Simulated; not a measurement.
Run report: Ga2BiSb, geometry relaxation (part 1 of 2)

The run: geometry relaxation of Ga2BiSb (R3m, 4 atoms in the cell). Method and program: DFT PBEsol, scalar-relativistic, plane waves, PAW, no spin polarisation.

The structure was made by swapping elements on the sites of another compound; it need not be a known phase. It belongs to a series of runs on one base structure; here: As -> Bi, P -> Sb on all its sites, cell and atoms relaxed. Figures and captions count atoms from 1; the log counts them from 0 in places.

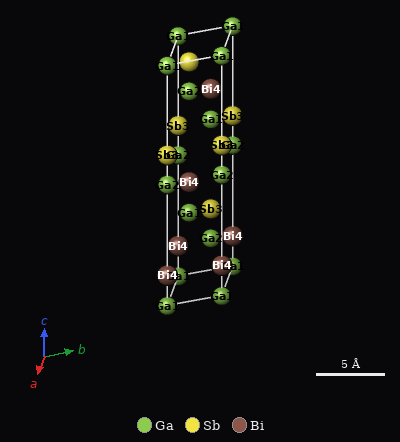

Figure 1. The input geometry (spheres-only view of the cell 3 times as large as that of the calculation, set on its symmetry axes, seen at an oblique angle; atoms are numbered from 1 in the order of the input). An atom can appear more than once, as a periodic image.

**Summary**

```json
{"quantity": "outcome", "value": "converged"}
{"quantity": "space group (tolerance 0.01 Å)", "value": "R3m (160)"}
{"quantity": "electrons treated", "value": "56"}
{"quantity": "free energy", "value": "−26136.6029 eV"}
{"quantity": "Fermi energy", "value": "7.653 eV"}
{"quantity": "gap on the k-point mesh", "value": "none (metallic)"}
{"quantity": "pressure", "value": "−0.01 GPa"}
{"quantity": "final volume", "value": "120.36 Å³"}
{"quantity": "largest force (length of the vector) at the end", "value": "0.001 eV/Å"}
{"quantity": "final cell", "value": "a = 7.626 Å, b = 7.626 Å, c = 7.626 Å, α = 33.51°, β = 33.51°, γ = 33.51°"}
{"quantity": "hardware", "value": "1 thread of Arm Neoverse V2, 24 GiB of memory available, shared host"}
{"quantity": "wall time", "value": "7.9 min"}
{"quantity": "peak memory", "value": "0.81 GiB"}
```

**Notes**

Spin–orbit coupling is left out, which matters for Bi.

**The input**
```yaml
crystal:
  lattice:
    - [2.1272516584, 1.2281693176, 6.9516619573]
    - [-2.1272516584, 1.2281693176, 6.9516619573]
    - [0.0, -2.4563386352, 6.9516619573]
  atoms:
    - { symbol: Ga, position: [0.9975033827, 0.9975033827, 0.9975033827] }
    - { symbol: Ga, position: [0.5025786389, 0.5025786389, 0.5025786389] }
    - { symbol: Sb, position: [0.6251109483, 0.6251109483, 0.6251109483] }
    - { symbol: Bi, position: [0.12480702, 0.12480702, 0.12480702] }
basis:
  ecutwfc: 420
kpoints:
  mp_grid: { grid: [12, 12, 12] }
hamiltonian:
  xc: pbesol
scf:
  occupations: { method: gaussian, width: 0.1 }
output:
  forces: true
  stress: true
  eigenvalues: true
relax:
  adjacent_minimum: "off"
  f_tol: 0.01
  max_steps: 60
  cell: { stress_tol: 0.1 }
```

Run as:
```bash
dft run input.yaml --threads 1 --pin off --max-ram 2560MiB --backend cpu --events-out ev --progress --plain --runs-dir out
```

**Output**
```
basis.fft_grid_basis auto: the FFT boxes are laid along the combinations [[1, 0, -1], [0, 1, -1], [0, 0, 1]] of the cell's own vectors, 4.255, 4.255 and 7.373 Å long. The dense box has 30×30×50 points. Along the cell's own vectors, as sized, it would have 50×50×50, 2.78 times as many. Of the 6 symmetry operations that the crystal satisfies within crystal.symmetry.tolerance (time reversal apart; of a slab, those that keep its plane) the dense box along the cell's own vectors carries 6, and the one as laid loses 4 of those. basis.fft_grid_basis: typed keeps the cell's own vectors: state it where this run's energies or levels are differenced outside the engine with another run's, or held beside a run that keeps those vectors.
Engine: dft, aarch64-unknown-linux-gnu
Pseudopotentials: kind: paw
Pseudopotential: Ga, paw, valence charge 13, recommended cutoff 420 eV (normal), Ga.paw
Pseudopotential: Sb, paw, valence charge 15, recommended cutoff 420 eV (normal), Sb.paw
Pseudopotential: Bi, paw, valence charge 15, recommended cutoff 420 eV (normal), Bi.paw
Functional definition: PBEsol
  exchange = pbesol_x
  correlation = pbesol_c
Crystal: 4 atoms, lattice volume = 108.973 Å³
Basis set: ecut = 420 eV, 2135 PW (Γ), FFT grids on a1−a3, a2−a3, a3, exchange–correlation on 60×60×100 points (8 copies of the dense FFT grid, shifted against one another)
Bands: 34, of which v1, the nominal top of the filled ones, is band 28 counted from 1 (27 counted from 0)
Symmetry: 6 space group operations
Space group: R3m (ITA 160), of the structure as read, at distance tolerance 4.8e-5 Å
k-points: 189 of 1728 (time reversal used)
Non-local potential: Ga, projectors of the file, l = 0: 2, l = 1: 2, l = 2: 3, l = 3: 1
Non-local potential: Sb, projectors of the file, l = 0: 2, l = 1: 2, l = 2: 2, l = 3: 2
Non-local potential: Bi, projectors of the file, l = 0: 2, l = 1: 2, l = 2: 2, l = 3: 2
PAW form: soft (Blöchl's): semilocal exchange-correlation on the pseudo side does not see the compensation charge
PAW frozen core: Ga, regenerated for the run's functional, and the local potential with it (the file was generated under x = pbe(κ = 0.804, μ = 0.2195149727645171), c = pbe(β = 0.06672455060314922))
PAW frozen core: Sb, regenerated for the run's functional, and the local potential with it (the file was generated under x = pbe(κ = 0.804, μ = 0.2195149727645171), c = pbe(β = 0.06672455060314922))
PAW frozen core: Bi, regenerated for the run's functional, and the local potential with it (the file was generated under x = pbe(κ = 0.804, μ = 0.2195149727645171), c = pbe(β = 0.06672455060314922))
PAW one-centre angular grid: Ga, 590 points (default); XC on 64 Gauss nodes
PAW one-centre angular grid: Sb, 590 points (default); XC on 64 Gauss nodes
PAW one-centre angular grid: Bi, 590 points (default); XC on 64 Gauss nodes
Initial density: superposition of atomic densities (neutral atoms: chi_scale 0, normalization atom), corrected by the library's trained network
Initial wavefunctions: pseudopotential atomic-orbital guess
Functional: x = pbesol(κ = 0.804, μ = 0.12345679012345678), c = pbesol(β = 0.046)
SCF iter   1: F=—  HF=-26136.418110 eV  |F-HF|=—  |Δ(HF+E_count)|=         —  Δρ=2.55e-3  dr2=1.02e-2  ethr=1.77e-3  ⟨swp⟩=6.3  Hψ=29111  notcnv=0
preconditioner: auto → Kerker (q_TF=auto, 2.442 Å⁻¹)  [metal: Δε(μ)=0.029 eV  Ē_g=16.687 eV  σ=0.100 eV  W_gap=0.16  n_scr=28 (ndim 8)  ℏωp=24.1 eV  f_vac=0.070  D(μ)=0.13/eV (n_scr^D=0)]
SCF iter   2: F=—  HF=-26136.415789 eV  |F-HF|=—  |Δ(HF+E_count)|=   2.32e-3  Δρ=1.66e-3  dr2=5.95e-3  ethr=1.82e-5  ⟨swp⟩=2.0  Hψ=9887  notcnv=0
SCF iter   3: F=—  HF=-26136.415633 eV  |F-HF|=—  |Δ(HF+E_count)|=   1.56e-4  Δρ=9.10e-4  dr2=1.68e-3  ethr=1.06e-5  ⟨swp⟩=2.0  Hψ=11445  notcnv=0  defer=3
SCF iter   4: F=—  HF=-26136.415213 eV  |F-HF|=—  |Δ(HF+E_count)|=   4.20e-4  Δρ=5.06e-4  dr2=4.38e-4  ethr=3.00e-6  ⟨swp⟩=2.0  Hψ=9497  notcnv=0  defer=3
SCF iter   5: F=—  HF=-26136.415309 eV  |F-HF|=—  |Δ(HF+E_count)|=   9.68e-5  Δρ=3.53e-4  dr2=1.55e-4  ethr=7.82e-7  ⟨swp⟩=2.0  Hψ=11446  notcnv=0  defer=3
SCF iter   6: F=—  HF=-26136.415255 eV  |F-HF|=—  |Δ(HF+E_count)|=   5.42e-5  Δρ=7.95e-5  dr2=1.79e-5  ethr=2.77e-7  ⟨swp⟩=2.0  Hψ=11429  notcnv=0  defer=3
SCF iter   7: F=—  HF=-26136.415262 eV  |F-HF|=—  |Δ(HF+E_count)|=   6.83e-6  Δρ=3.16e-5  dr2=4.03e-6  ethr=3.20e-8  ⟨swp⟩=2.0  Hψ=7491  notcnv=0  defer=3
SCF iter   8: F=—  HF=-26136.415261 eV  |F-HF|=—  |Δ(HF+E_count)|=   7.08e-7  Δρ=1.93e-5  dr2=9.16e-7  ethr=7.19e-9  ⟨swp⟩=2.0  Hψ=11454  notcnv=0  defer=3
SCF iter   9: F=-26136.415261 eV  HF=-26136.415261 eV  |F-HF|=2.18e-9  |Δ(HF+E_count)|=   9.69e-8  Δρ=5.10e-6  dr2=5.35e-8  ethr=1.79e-10  ⟨swp⟩=8.7  Hψ=31688  notcnv=0
SCF 1 converged in 9 iterations: F = -26136.415261 eV  dr2 = 5.35e-8
  greatest PAW one-centre occupation: 0.996 electrons in one spin orbital (limit 2), on the Sb atom at site 2 (counted from 0), in its partial waves of l = 2
relax step   1: F+E_penalty+E_count = -26136.41526130 eV  Δ(F+E_penalty+E_count) = +0.000e0 eV  max|allowed force component| = 9.761e-2 eV/Å  Δτ_max = 0.0000 Å  P = +5.797 GPa  Ω = 108.973 Å³  (9 SCF iters, dr2 threshold 1.00e-7 eV, accepted)
Crystal: 4 atoms, lattice volume = 124.410 Å³
Basis set: ecut = 420 eV, 2437 PW (Γ), FFT grids on a1−a3, a2−a3, a3, exchange–correlation on 60×60×100 points (8 copies of the dense FFT grid, shifted against one another)
Initial density: handed on by an earlier stage of this run
Initial wavefunctions: those handed on with the density
iter 1 solved again at ethr=4.90e-5 eV; its pass at ethr=3.10e-3 eV (dr2=2.74e-2 eV) is discarded
SCF iter   1: F=—  HF=-26136.579015 eV  |F-HF|=—  |Δ(HF+E_count)|=         —  Δρ=4.34e-3  dr2=2.88e-2  ethr=4.90e-5  ⟨swp⟩=2.1  Hψ=40912  notcnv=0
preconditioner: auto → Kerker (q_TF=auto, 2.388 Å⁻¹)  [metal: Δε(μ)=0.020 eV  Ē_g=16.239 eV  σ=0.100 eV  W_gap=0.11  n_scr=28 (ndim 8)  ℏωp=22.6 eV  f_vac=0.117  D(μ)=0.32/eV (n_scr^D=0)]
SCF iter   2: F=—  HF=-26136.578457 eV  |F-HF|=—  |Δ(HF+E_count)|=   5.58e-4  Δρ=2.90e-3  dr2=1.51e-2  ethr=4.90e-5  ⟨swp⟩=1.0  Hψ=6426  notcnv=0
SCF iter   3: F=—  HF=-26136.579461 eV  |F-HF|=—  |Δ(HF+E_count)|=   1.00e-3  Δρ=6.83e-4  dr2=1.44e-3  ethr=2.69e-5  ⟨swp⟩=2.0  Hψ=7259  notcnv=0
SCF iter   4: F=—  HF=-26136.580515 eV  |F-HF|=—  |Δ(HF+E_count)|=   1.05e-3  Δρ=5.08e-4  dr2=3.58e-4  ethr=2.57e-6  ⟨swp⟩=2.0  Hψ=9835  notcnv=0
SCF iter   5: F=—  HF=-26136.580390 eV  |F-HF|=—  |Δ(HF+E_count)|=   1.26e-4  Δρ=1.76e-4  dr2=5.26e-5  ethr=6.40e-7  ⟨swp⟩=2.0  Hψ=9814  notcnv=0
SCF iter   6: F=—  HF=-26136.580451 eV  |F-HF|=—  |Δ(HF+E_count)|=   6.14e-5  Δρ=6.28e-5  dr2=6.09e-6  ethr=9.38e-8  ⟨swp⟩=2.0  Hψ=9841  notcnv=0
SCF iter   7: F=—  HF=-26136.580455 eV  |F-HF|=—  |Δ(HF+E_count)|=   3.48e-6  Δρ=1.72e-5  dr2=1.36e-6  ethr=1.09e-8  ⟨swp⟩=2.0  Hψ=9832  notcnv=0
SCF iter   8: F=—  HF=-26136.580455 eV  |F-HF|=—  |Δ(HF+E_count)|=   2.27e-7  Δρ=1.36e-5  dr2=6.38e-7  ethr=7.14e-10  ⟨swp⟩=7.2  Hψ=31211  notcnv=0
SCF iter   9: F=-26136.580454 eV  HF=-26136.580455 eV  |F-HF|=1.85e-7  |Δ(HF+E_count)|=   1.79e-7  Δρ=7.21e-6  dr2=2.78e-7  ethr=7.14e-10  ⟨swp⟩=5.4  Hψ=24608  notcnv=0
SCF 2 converged in 9 iterations: F = -26136.580454 eV  dr2 = 2.78e-7
relax step   2: F+E_penalty+E_count = -26136.58045447 eV  Δ(F+E_penalty+E_count) = -1.652e-1 eV  max|allowed force component| = 1.011e-1 eV/Å  Δτ_max = 0.0048 Å  P = -1.417 GPa  Ω = 124.410 Å³  energy of the carried Pulay correction = -3.133e-3 eV  (9 SCF iters, dr2 threshold 4.00e-7 eV, accepted)
Crystal: 4 atoms, lattice volume = 121.045 Å³
Basis set: ecut = 420 eV, 2413 PW (Γ), FFT grids on a1−a3, a2−a3, a3, exchange–correlation on 60×60×100 points (8 copies of the dense FFT grid, shifted against one another)
iter 1 solved again at ethr=3.20e-6 eV; its pass at ethr=3.10e-3 eV (dr2=1.79e-3 eV) is discarded
SCF iter   1: F=—  HF=-26136.600309 eV  |F-HF|=—  |Δ(HF+E_count)|=         —  Δρ=1.27e-3  dr2=1.82e-3  ethr=3.20e-6  ⟨swp⟩=2.0  Hψ=35826  notcnv=0
preconditioner: auto → Kerker (q_TF=auto, 2.399 Å⁻¹)  [metal: Δε(μ)=0.029 eV  Ē_g=16.335 eV  σ=0.100 eV  W_gap=0.16  n_scr=28 (ndim 8)  ℏωp=22.9 eV  f_vac=0.076  D(μ)=0.28/eV (n_scr^D=0)]
SCF iter   2: F=—  HF=-26136.600177 eV  |F-HF|=—  |Δ(HF+E_count)|=   1.32e-4  Δρ=7.69e-4  dr2=9.50e-4  ethr=3.20e-6  ⟨swp⟩=1.0  Hψ=6426  notcnv=0
SCF iter   3: F=—  HF=-26136.600093 eV  |F-HF|=—  |Δ(HF+E_count)|=   8.39e-5  Δρ=2.07e-4  dr2=1.11e-4  ethr=1.70e-6  ⟨swp⟩=3.0  Hψ=10876  notcnv=0
SCF iter   4: F=—  HF=-26136.600112 eV  |F-HF|=—  |Δ(HF+E_count)|=   1.90e-5  Δρ=1.38e-4  dr2=3.36e-5  ethr=1.99e-7  ⟨swp⟩=2.0  Hψ=9824  notcnv=0
SCF iter   5: F=—  HF=-26136.600099 eV  |F-HF|=—  |Δ(HF+E_count)|=   1.26e-5  Δρ=6.05e-5  dr2=8.15e-6  ethr=6.01e-8  ⟨swp⟩=2.0  Hψ=9832  notcnv=0
SCF iter   6: F=—  HF=-26136.600100 eV  |F-HF|=—  |Δ(HF+E_count)|=   4.81e-7  Δρ=2.39e-5  dr2=1.60e-6  ethr=1.46e-8  ⟨swp⟩=2.0  Hψ=9713  notcnv=0
SCF iter   7: F=-26136.600099 eV  HF=-26136.600099 eV  |F-HF|=1.20e-7  |Δ(HF+E_count)|=   9.54e-8  Δρ=8.84e-6  dr2=3.97e-7  ethr=7.14e-10  ⟨swp⟩=7.1  Hψ=32750  notcnv=0
SCF 3 converged in 7 iterations: F = -26136.600099 eV  dr2 = 3.97e-7
relax step   3: F+E_penalty+E_count = -26136.60009930 eV  Δ(F+E_penalty+E_count) = -1.964e-2 eV  max|allowed force component| = 2.824e-2 eV/Å  Δτ_max = 0.0145 Å  P = -0.257 GPa  Ω = 121.045 Å³  energy of the carried Pulay correction = -2.485e-3 eV  (7 SCF iters, dr2 threshold 4.00e-7 eV, accepted)
Crystal: 4 atoms, lattice volume = 120.219 Å³
Basis set: ecut = 420 eV, 2389 PW (Γ), FFT grids on a1−a3, a2−a3, a3, exchange–correlation on 60×60×100 points (8 copies of the dense FFT grid, shifted against one another)
iter 1 solved again at ethr=7.35e-7 eV; its pass at ethr=3.10e-3 eV (dr2=4.11e-4 eV) is discarded
SCF iter   1: F=—  HF=-26136.600889 eV  |F-HF|=—  |Δ(HF+E_count)|=         —  Δρ=4.43e-4  dr2=3.59e-4  ethr=7.35e-7  ⟨swp⟩=3.0  Hψ=32507  notcnv=0
preconditioner: auto → Kerker (q_TF=auto, 2.402 Å⁻¹)  [metal: Δε(μ)=0.028 eV  Ē_g=16.358 eV  σ=0.100 eV  W_gap=0.16  n_scr=28 (ndim 8)  ℏωp=23.0 eV  f_vac=0.078  D(μ)=0.27/eV (n_scr^D=0)]
SCF iter   2: F=—  HF=-26136.600851 eV  |F-HF|=—  |Δ(HF+E_count)|=   3.80e-5  Δρ=2.66e-4  dr2=2.02e-4  ethr=6.41e-7  ⟨swp⟩=1.0  Hψ=6426  notcnv=0
SCF iter   3: F=—  HF=-26136.600814 eV  |F-HF|=—  |Δ(HF+E_count)|=   3.72e-5  Δρ=9.43e-5  dr2=3.99e-5  ethr=3.61e-7  ⟨swp⟩=2.0  Hψ=8753  notcnv=0
SCF iter   4: F=—  HF=-26136.600815 eV  |F-HF|=—  |Δ(HF+E_count)|=   1.03e-6  Δρ=6.34e-5  dr2=1.49e-5  ethr=7.13e-8  ⟨swp⟩=2.0  Hψ=9809  notcnv=0
SCF iter   5: F=—  HF=-26136.600811 eV  |F-HF|=—  |Δ(HF+E_count)|=   3.76e-6  Δρ=2.57e-5  dr2=2.40e-6  ethr=2.66e-8  ⟨swp⟩=2.0  Hψ=9825  notcnv=0
SCF iter   6: F=—  HF=-26136.600811 eV  |F-HF|=—  |Δ(HF+E_count)|=   2.79e-8  Δρ=1.32e-5  dr2=3.69e-7  ethr=4.28e-9  ⟨swp⟩=2.0  Hψ=9833  notcnv=0
SCF iter   7: F=-26136.600811 eV  HF=-26136.600811 eV  |F-HF|=5.89e-8  |Δ(HF+E_count)|=   6.95e-8  Δρ=8.38e-6  dr2=1.51e-7  ethr=3.01e-10  ⟨swp⟩=6.8  Hψ=31282  notcnv=0
SCF 4 converged in 7 iterations: F = -26136.600811 eV  dr2 = 1.51e-7
relax step   4: F+E_penalty+E_count = -26136.60081086 eV  Δ(F+E_penalty+E_count) = -7.116e-4 eV  max|allowed force component| = 2.834e-2 eV/Å  Δτ_max = 0.0071 Å  P = +0.049 GPa  Ω = 120.219 Å³  energy of the carried Pulay correction = -2.324e-3 eV  (7 SCF iters, dr2 threshold 1.69e-7 eV, accepted)
Crystal: 4 atoms, lattice volume = 120.358 Å³
Basis set: ecut = 420 eV, 2401 PW (Γ), FFT grids on a1−a3, a2−a3, a3, exchange–correlation on 60×60×100 points (8 copies of the dense FFT grid, shifted against one another)
iter 1 solved again at ethr=1.08e-7 eV; its pass at ethr=3.10e-3 eV (dr2=6.05e-5 eV) is discarded
SCF iter   1: F=—  HF=-26136.600936 eV  |F-HF|=—  |Δ(HF+E_count)|=         —  Δρ=1.78e-4  dr2=6.04e-5  ethr=1.08e-7  ⟨swp⟩=2.8  Hψ=31100  notcnv=0
preconditioner: auto → Kerker (q_TF=auto, 2.402 Å⁻¹)  [metal: Δε(μ)=0.032 eV  Ē_g=16.352 eV  σ=0.100 eV  W_gap=0.18  n_scr=28 (ndim 8)  ℏωp=23.0 eV  f_vac=0.081  D(μ)=0.27/eV (n_scr^D=0)]
SCF iter   2: F=—  HF=-26136.600934 eV  |F-HF|=—  |Δ(HF+E_count)|=   1.95e-6  Δρ=1.05e-4  dr2=3.52e-5  ethr=1.08e-7  ⟨swp⟩=1.0  Hψ=6426  notcnv=0
SCF iter   3: F=—  HF=-26136.600929 eV  |F-HF|=—  |Δ(HF+E_count)|=   5.15e-6  Δρ=3.69e-5  dr2=6.52e-6  ethr=6.28e-8  ⟨swp⟩=2.9  Hψ=11045  notcnv=0
SCF iter   4: F=—  HF=-26136.600927 eV  |F-HF|=—  |Δ(HF+E_count)|=   1.26e-6  Δρ=2.63e-5  dr2=2.33e-6  ethr=1.16e-8  ⟨swp⟩=2.0  Hψ=8874  notcnv=0
SCF iter   5: F=—  HF=-26136.600927 eV  |F-HF|=—  |Δ(HF+E_count)|=   7.25e-7  Δρ=1.00e-5  dr2=3.31e-7  ethr=4.16e-9  ⟨swp⟩=2.0  Hψ=9367  notcnv=0
SCF iter   6: F=-26136.600927 eV  HF=-26136.600927 eV  |F-HF|=4.73e-10  |Δ(HF+E_count)|=   4.28e-9  Δρ=3.84e-6  dr2=3.88e-8  ethr=8.96e-11  ⟨swp⟩=4.0  Hψ=28433  notcnv=0
SCF 5 converged in 6 iterations: F = -26136.600927 eV  dr2 = 3.88e-8
```
